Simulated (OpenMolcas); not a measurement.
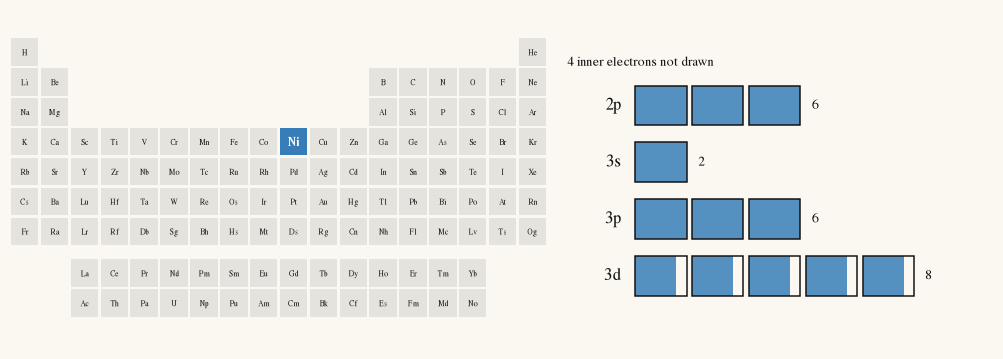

Left, the place of nickel in the periodic table; right, the outer shells of the leading configuration of the lowest level: a box for each of the 2l + 1 orbitals, shaded by the share of the shell that is filled, with the electron count at the right.

# Run report: Ni²⁺, multiconfigurational calculation

- system: Ni²⁺, among 4 point charges of −2.5 e at 1.74 Å, square (D4h), whose field is part of the energies.
- method: state-averaged CASSCF, active space 8 electrons in the shell 3d, basis ANO-RCC-VDZP, DKH2 scalar Hamiltonian, spin-orbit coupling by RASSI with atomic mean-field integrals (OpenMolcas)

**The input**
```
&GATEWAY
Coord
1

Ni 0.0 0.0 0.0
Basis=ANO-RCC-VDZP
Group=XYZ
NoMove
AngMom=0.0 0.0 0.0
AMFI
XField
2 Angstrom 0
1.740000 0.000000 0.000000 -2.500000
0.000000 1.740000 0.000000 -2.500000
&SEWARD
&RASSCF
FileOrb=start.orb
Symmetry=1
Spin=3
nActEl=8 0 0
Inactive=3 6
Ras2=5 0
CIRoot=10 10 1
SDav=10
CIMx=300
Iter=120 100
PrWF=0.3
OrbListing=Nothing
MaxOrb=0
SupSym
1
10 4 5 6 7 8 11 12 13 14 15
0
>>> COPY $Project.JobIph JOB001
&RASSCF
FileOrb=start.orb
Symmetry=1
Spin=1
nActEl=8 0 0
Inactive=3 6
Ras2=5 0
CIRoot=15 15 1
SDav=15
CIMx=300
Iter=120 100
PrWF=0.3
OrbListing=Nothing
MaxOrb=0
SupSym
1
10 4 5 6 7 8 11 12 13 14 15
0
>>> COPY $Project.JobIph JOB002
&RASSI
NrOfJobIphs=2 10 15
1 2 3 4 5 6 7 8 9 10
1 2 3 4 5 6 7 8 9 10 11 12 13 14 15
IphNames
JOB001
JOB002
EJob
SpinOrbit
DIPRint=1.0
SOCoupling=1000.0
Subsets=2
Property=9
'ANGMOM' 1 'ANGMOM' 2 'ANGMOM' 3 'MLTPL  1' 1 'MLTPL  1' 2 'MLTPL  1' 3
'AMFI' 1 'AMFI' 2 'AMFI' 3
SOProperty=3
'ANGMOM' 1 'ANGMOM' 2 'ANGMOM' 3
```

The file start.orb holds starting orbitals from an earlier step. A driver script formed the levels outside the program, from RASSI's spin-orbit matrix and the active-space energies, averaged over the components of each term or state.

Hardware: 1 CPU thread, shared host.

Command:
```bash
OMP_NUM_THREADS=1 MOLCAS_MEM=1689 MOLCAS_PROJECT=a pymolcas a.inp > a.log  # once for each step of the input, in one work folder
```

**The program's output (extracts)**
```
--- SEWARD ---
Basis set label: NI.ANO-RCC...5S4P2D1F.

      Electronic valence basis set:
      ------------------
      Associated Effective Charge  28.000000 au
      Associated Actual Charge     28.000000 au
      Nuclear Model: Point charge

      Shell  nPrim  nBasis  Cartesian Spherical Contaminant
         s      21       5        X
         p      15       4        X
         d      10       2                 X
         f       6       1                 X
                  Relativistic Douglas-Kroll-Hess integrals:
                    - DKH order of Hamiltonian: 2
                    - DKH order of Properties : 0
                  Atomic mean-field integrals
--- RASSCF ---
Wave function specifications:
      -----------------------------

      Number of closed shell electrons          18
      Number of electrons in active shells       8
      Max number of holes in RAS1 space          0
      Max nr of electrons in RAS3 space          0
      Number of inactive orbitals                9
      Number of active orbitals                  5
      Number of secondary orbitals              20
      Spin quantum number                      1.0
      State symmetry                             1
Orbital specifications:
      -----------------------

      Symmetry species                           1   2
                                                ag  au
      Frozen orbitals                            0   0
      Inactive orbitals                          3   6
      Active orbitals                            5   0
      RAS1 orbitals                              0   0
      RAS2 orbitals                              5   0
      RAS3 orbitals                              0   0
      Secondary orbitals                         7  13
      Deleted orbitals                           0   0
      Number of basis functions                 15  19
      Number of CSFs                            10
      Number of root(s) required                10
      Iter CI   SX   CI       RASSCF       Energy    max ROT     max BLB   max BLB  Level Ln srch  Step   QN
          iter iter root      energy       change     param      element    value   shift minimum  type update
 Nr of preliminary CI iterations:   1
      Total energies have been shifted. Add                -1000.00 au
        1   1    7    0  -524.18697517    0.00E+00  -1.23E-01*   8  15 1  4.72E-01*  0.00   0.00    SX    NO
        2   1    7    0  -524.22216301   -3.52E-02*  8.01E-02    6  12 2  2.82E-01*  0.00   0.00    SX    NO
        3   1    7    0  -524.22412947   -1.97E-03* -7.04E-02    5  11 2 -2.50E-01*  0.00   0.00    SX    NO
        4   1    7    0  -524.23099572   -6.87E-03*  7.02E-02    6  12 2  2.40E-01*  0.00   0.00    SX    NO
        5   1    7    0  -524.23065136    3.44E-04* -2.21E-02    5  11 2 -2.35E-01*  0.00   0.50    LS   YES
        6   1    6    0  -524.26977202   -3.91E-02* -2.32E-02    5  11 2 -8.40E-02*  0.00   1.58    SX   YES
        7   1    7    0  -524.27185401   -2.08E-03*  1.97E-02    6  12 2  7.04E-02*  0.00   0.55    SX   YES
        8   1    6    0  -524.27284012   -9.86E-04* -1.71E-02    5  11 2 -6.01E-02*  0.00   0.54    SX   YES
        9   1    6    0  -524.27354524   -7.05E-04*  1.52E-02    6  12 2  5.30E-02*  0.00   0.53    SX   YES
       10   1    6    0  -524.27395074   -4.05E-04* -1.38E-02    5  11 2 -4.78E-02*  0.00   0.52    SX   YES
        ...
       74   1    6    0  -524.27564749    6.47E-08* -3.33E-03    5  11 2 -1.57E-02*  0.00   0.50    SX   YES
       75   1    6    0  -524.27581720   -1.70E-04*  9.61E-04    5  11 2  6.38E-03*  0.00   0.71    QN   YES
       76   1    4    0  -524.27585072   -3.35E-05*  9.27E-07    6  12 2  1.49E-05   0.00   1.00    QN   YES
       77   1    2    0  -524.27585072   -6.84E-11  -1.01E-07    6  12 2  9.77E-07   0.00   1.04    QN   YES
      Convergence after 77 iterations
       78   1    2    0  -524.27585072   -1.82E-12  -1.01E-07    4  11 1  1.16E-07   0.00   1.04    QN   YES
      Natural orbitals and occupation numbers for root  1
      sym 1:   1.064490   1.935510   2.000000   1.935510   1.064490
      Natural orbitals and occupation numbers for root  2
      sym 1:   2.000000   2.000000   1.000000   1.000000   2.000000
      Natural orbitals and occupation numbers for root  3
      sym 1:   1.921205   1.921205   2.000000   1.078795   1.078795
::    RASSCF root number  1 Total energy:  -1524.34873078
::    RASSCF root number  2 Total energy:  -1524.33587269
::    RASSCF root number  3 Total energy:  -1524.33413277
::    RASSCF root number  4 Total energy:  -1524.33413277
::    RASSCF root number  5 Total energy:  -1524.29709173
::    RASSCF root number  6 Total energy:  -1524.29164165
::    RASSCF root number  7 Total energy:  -1524.29164165
::    RASSCF root number  8 Total energy:  -1524.20552458
::    RASSCF root number  9 Total energy:  -1524.15986927
::    RASSCF root number 10 Total energy:  -1524.15986927
--- RASSCF ---
Wave function specifications:
      -----------------------------

      Number of closed shell electrons          18
      Number of electrons in active shells       8
      Max number of holes in RAS1 space          0
      Max nr of electrons in RAS3 space          0
      Number of inactive orbitals                9
      Number of active orbitals                  5
      Number of secondary orbitals              20
      Spin quantum number                      0.0
      State symmetry                             1
Orbital specifications:
      -----------------------

      Symmetry species                           1   2
                                                ag  au
      Frozen orbitals                            0   0
      Inactive orbitals                          3   6
      Active orbitals                            5   0
      RAS1 orbitals                              0   0
      RAS2 orbitals                              5   0
      RAS3 orbitals                              0   0
      Secondary orbitals                         7  13
      Deleted orbitals                           0   0
      Number of basis functions                 15  19
      Number of CSFs                            15
      Number of root(s) required                15
      Iter CI   SX   CI       RASSCF       Energy    max ROT     max BLB   max BLB  Level Ln srch  Step   QN
          iter iter root      energy       change     param      element    value   shift minimum  type update
 Nr of preliminary CI iterations:   1
      Total energies have been shifted. Add                -1000.00 au
        1   1    4    0  -524.19140901    0.00E+00   3.59E-03    6  13 1 -1.11E-02*  0.00   0.00    SX    NO
        2   1    6    0  -524.19145069   -4.17E-05*  3.13E-03    4  12 2 -1.18E-02*  0.00   0.00    SX    NO
        3   1    6    0  -524.19144411    6.58E-06* -3.33E-03    4  12 2  1.06E-02*  0.00   0.00    SX    NO
        4   1    6    0  -524.19143495    9.17E-06*  3.48E-03    4  12 2 -1.13E-02*  0.00   0.00    SX    NO
        5   1    6    0  -524.19142559    9.35E-06*  2.51E-03    4  12 2  1.18E-02*  0.00   0.49    SX   YES
        6   1    6    0  -524.19152101   -9.54E-05* -7.35E-04    4  12 2 -4.90E-03*  0.00   0.71    QN   YES
        7   1    4    0  -524.19154102   -2.00E-05* -4.10E-06    5  12 1  2.46E-05   0.00   1.01    QN   YES
        8   1    2    0  -524.19154102   -5.41E-10  -5.02E-08    4  12 2  3.89E-07   0.00   1.00    QN   YES
      Convergence after  8 iterations
        9   1    2    0  -524.19154102   -2.96E-12  -5.02E-08    4  12 2  5.31E-08   0.00   1.00    QN   YES
      Natural orbitals and occupation numbers for root  1
      sym 1:   1.990649   1.968749   1.954928   0.116924   1.968749
      Natural orbitals and occupation numbers for root  2
      sym 1:   1.000000   2.000000   2.000000   1.000000   2.000000
      Natural orbitals and occupation numbers for root  3
      sym 1:   0.179784   1.948388   1.923479   1.999961   1.948388
::    RASSCF root number  1 Total energy:  -1524.32075922
::    RASSCF root number  2 Total energy:  -1524.29368359
::    RASSCF root number  3 Total energy:  -1524.26054080
::    RASSCF root number  4 Total energy:  -1524.25377283
::    RASSCF root number  5 Total energy:  -1524.25377283
::    RASSCF root number  6 Total energy:  -1524.24712932
::    RASSCF root number  7 Total energy:  -1524.21330468
::    RASSCF root number  8 Total energy:  -1524.20286462
::    RASSCF root number  9 Total energy:  -1524.20286462
::    RASSCF root number 10 Total energy:  -1524.13662949
::    RASSCF root number 11 Total energy:  -1524.13503749
::    RASSCF root number 12 Total energy:  -1524.12016284
::    RASSCF root number 13 Total energy:  -1524.12016284
::    RASSCF root number 14 Total energy:  -1524.11550771
::    RASSCF root number 15 Total energy:  -1523.99692242
--- RASSI ---
SPIN-FREE ENERGIES:
  (Shifted by EMIN (a.u.) =      -1524.3487307810)

 SF State       Relative EMIN(au)   Rel lowest level(eV)    D:o, cm**(-1)      L_eff

     1             0.0000000000        0.0000000000              0.0000         2.1
     2             0.0128580926        0.3498865250           2822.0251         3.0
     3             0.0145980079        0.3972320301           3203.8924         2.9
     4             0.0145980079        0.3972320301           3203.8924         2.9
    11             0.0279715628        0.7611450002           6139.0484         3.2
     5             0.0516390514        1.4051701721          11333.4618         3.0
    12             0.0550471924        1.4979104152          12081.4623         4.0
     6             0.0570891352        1.5534745079          12529.6169         2.9
     7             0.0570891352        1.5534745079          12529.6169         2.9
    13             0.0881899763        2.3997715074          19355.4625         3.1
    14             0.0949579509        2.5839374787          20840.8613         2.5
    15             0.0949579509        2.5839374787          20840.8613         2.5
    16             0.1016014570        2.7647164900          22298.9423         2.6
    17             0.1354260971        3.6851318361          29722.5927         2.5
     8             0.1432061982        3.8968391731          31430.1276         2.3
    18             0.1458661580        3.9692203666          32013.9213         3.8
    19             0.1458661580        3.9692203666          32013.9213         3.8
    10             0.1888615148        5.1391836264          41450.3113         1.4
     9             0.1888615148        5.1391836264          41450.3113         1.4
    20             0.2121012876        5.7715700595          46550.8519         3.6
    21             0.2136932881        5.8148906009          46900.2556         3.7
    22             0.2285679390        6.2196504721          50164.8642         3.9
    23             0.2285679390        6.2196504721          50164.8642         3.9
    24             0.2332230751        6.3463231790          51186.5484         3.9
    25             0.3518083593        9.5731931498          77213.0100         0.4
     Dipole printing threshold changed to   1.00000000E+00
Eigenvalues of complex Hamiltonian:
   -----------------------------------
  (Shifted by EMIN (a.u.) =      -1524.3487307810)

 SO State       Relative EMIN(au)   Rel lowest level(eV)    D:o, cm**(-1)     J-value

     1            -0.0011942059        0.0000000000              0.0000         2.6
     2            -0.0002699908        0.0251491748            202.8418         2.4
     3            -0.0002699908        0.0251491748            202.8418         2.4
     4             0.0106025879        0.3210071138           2589.0970         3.2
     5             0.0106886235        0.3233482604           2607.9796         2.9
     6             0.0106886235        0.3233482604           2607.9796         2.9
     7             0.0108235199        0.3270189792           2637.5859         1.8
     8             0.0110890118        0.3342433809           2695.8547         1.8
     9             0.0164281340        0.4795282973           3867.6566         1.5
    10             0.0164281340        0.4795282973           3867.6566         1.5
    11             0.0173824122        0.5054955311           4077.0964         2.0
    12             0.0195895975        0.5655561040           4561.5176         1.2
    13             0.0290901382        0.8240789855           6646.6453         1.7
    14             0.0493297372        1.3748265314          11088.7238         3.3
    15             0.0505687330        1.4085413256          11360.6519         3.0
    16             0.0505687330        1.4085413256          11360.6519         3.0
    17             0.0545086841        1.5157528551          12225.3713         1.8
    18             0.0570482199        1.5848571465          12782.7349         2.5
    19             0.0572995946        1.5916973992          12837.9053         2.6
    20             0.0579900701        1.6104861945          12989.4472         2.2
    21             0.0579900701        1.6104861945          12989.4472         2.2
    22             0.0581654988        1.6152598524          13027.9493         2.4
    23             0.0591415702        1.6418201078          13242.1722         1.7
    24             0.0886660160        2.4452212078          19722.0391         1.8
    25             0.0953281293        2.6265065463          21184.2040         2.2
    26             0.0953281293        2.6265065463          21184.2040         2.2
    27             0.1018360562        2.8035962574          22612.5288         1.9
    28             0.1353684601        3.7160594529          29972.0408         1.7
    29             0.1428627530        3.9199895505          31616.8480         2.5
    30             0.1428627530        3.9199895505          31616.8480         2.5
    31             0.1431247122        3.9271178227          31674.3413         2.7
    32             0.1464203256        4.0167960319          32397.6449         2.7
    33             0.1464203256        4.0167960319          32397.6449         2.7
    34             0.1872057264        5.1266233287          41349.0057         1.4
    35             0.1873886499        5.1316009299          41389.1528         1.4
    36             0.1889457339        5.1739713450          41730.8932         1.6
    37             0.1889457339        5.1739713450          41730.8932         1.6
    38             0.1902424120        5.2092557523          42015.4812         1.3
    39             0.1903641144        5.2125674442          42042.1917         1.4
    40             0.2124634929        5.8139221668          46892.4447         3.0
    41             0.2139971615        5.8556554165          47229.0460         3.2
Weights of the five most important spin-orbit-free states for each spin-orbit state.

 SO State  Total energy (au)           Spin-free states, spin, and weights
 -------------------------------------------------------------------------------------------------------
    1        -0.001194       1 1.0  0.9655   11 0.0  0.0173    3 1.0  0.0062    4 1.0  0.0062   13 0.0  0.0024
    2        -0.000270       1 1.0  0.9878    4 1.0  0.0079    3 1.0  0.0016    6 1.0  0.0012    7 1.0  0.0007
    3        -0.000270       1 1.0  0.9878    3 1.0  0.0079    4 1.0  0.0016    7 1.0  0.0012    6 1.0  0.0007
    4         0.010603       2 1.0  0.7633    4 1.0  0.1164    3 1.0  0.1164    7 1.0  0.0017    6 1.0  0.0017
    5         0.010689       2 1.0  0.6829    4 1.0  0.2221    3 1.0  0.0837    5 1.0  0.0055    1 1.0  0.0052
    6         0.010689       2 1.0  0.6829    3 1.0  0.2221    4 1.0  0.0837    5 1.0  0.0055    1 1.0  0.0052
    7         0.010824       3 1.0  0.4770    4 1.0  0.4770   11 0.0  0.0347    1 1.0  0.0069    6 1.0  0.0021
    8         0.011089       4 1.0  0.4960    3 1.0  0.4960   12 0.0  0.0040    7 1.0  0.0021    6 1.0  0.0021
    9         0.016428       3 1.0  0.6839    2 1.0  0.3086    1 1.0  0.0048    5 1.0  0.0015   15 0.0  0.0007
   10         0.016428       4 1.0  0.6839    2 1.0  0.3086    1 1.0  0.0048    5 1.0  0.0015   14 0.0  0.0007
   11         0.017382       4 1.0  0.4966    3 1.0  0.4966    7 1.0  0.0025    6 1.0  0.0025   16 0.0  0.0017
   12         0.019590       3 1.0  0.3810    4 1.0  0.3810    2 1.0  0.2350    6 1.0  0.0011    7 1.0  0.0011
```

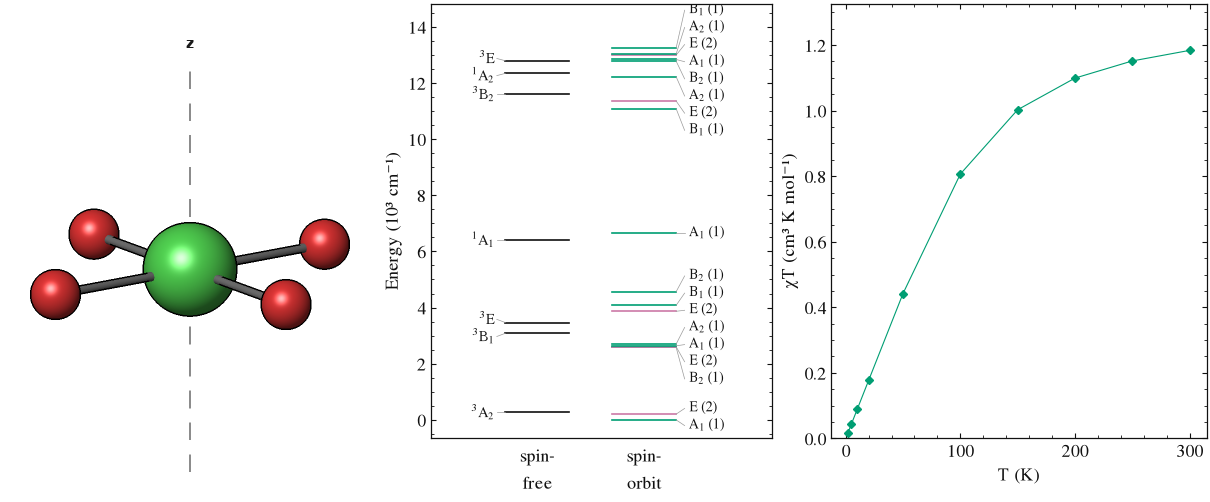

Ni²⁺ (3d⁸) among 4 point charges of −2.5 e at 1.74 Å, arranged as: square (D4h), with its levels and susceptibility. Labels give the representation in O, Td, D4 or D3 as the site allows (double group for half-integer spin) where it could be assigned and, in brackets, the degeneracy; spin-free states, where drawn, share the zero of the spin-orbit levels. Powder susceptibility by Van Vleck's formula. The ground level is A₁, non-degenerate, 98 % from states of spin multiplicity 3. The next level lies at 203 cm⁻¹ (E). The lowest spin-free state is ³A₂; of the same spin there follow at 2,820 cm⁻¹ (³B₁), 3,200 cm⁻¹ (³E) and 11,300 cm⁻¹ (³B₂) above it. χT is 0.0177 cm³ K mol⁻¹ at 2 K and 1.18 at 300 K, an effective moment of 3.08 μB.

**Summary**

- outcome: converged
- energy of the lowest spin-free term: −1524.34873 hartree
- energy of the lowest spin-orbit level: −1524.34992 hartree
- largest spread among components of a term: 0.0 cm⁻¹
- wall time: 9.6 s

**Notes**

Without dynamic correlation the splittings between terms come out too large, often by 20 to 50 %. Caveats: point charges lack covalency, field too small at true ligand charges.
